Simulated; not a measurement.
# The crystal structure of AgAu

AgAu (space group R3̄m, No. 166), a = 2.896 Å and c = 14.341 Å. This is the relaxed structure, by r²SCAN.

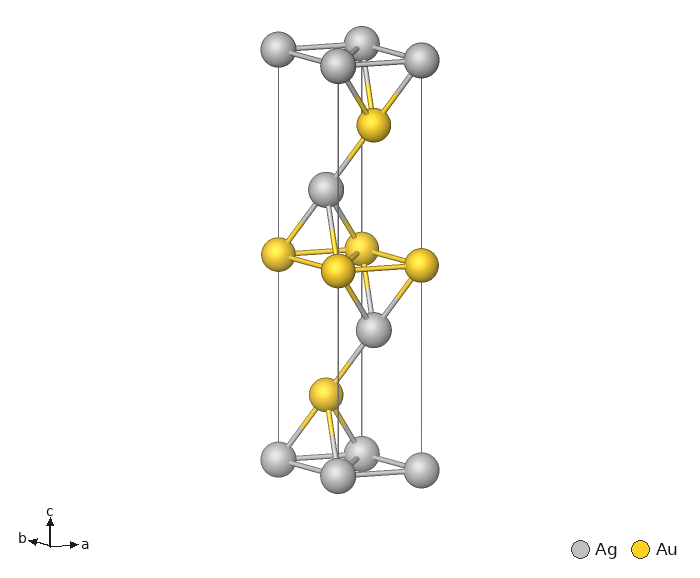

The frame is the conventional cell.

Around each Ag lie six Ag and six Au, at the corners of a cuboctahedron, 2.90–2.92 Å away. Each Au has six Ag and six Au neighbours, 2.90–2.92 Å away, at the corners of a cuboctahedron.

The conventional cell holds 3 formula units in 104.2 Å³, which makes a density of 14.58 g/cm³. The run says nothing on whether this crystal structure is the stable one.

Run time: 36 s on 1 thread of AMD EPYC 9R45 (Zen 5), shared host (cell relaxation, r2SCAN, AgAu, 2 atoms, k-mesh 15×15×15, cutoff 500 eV).
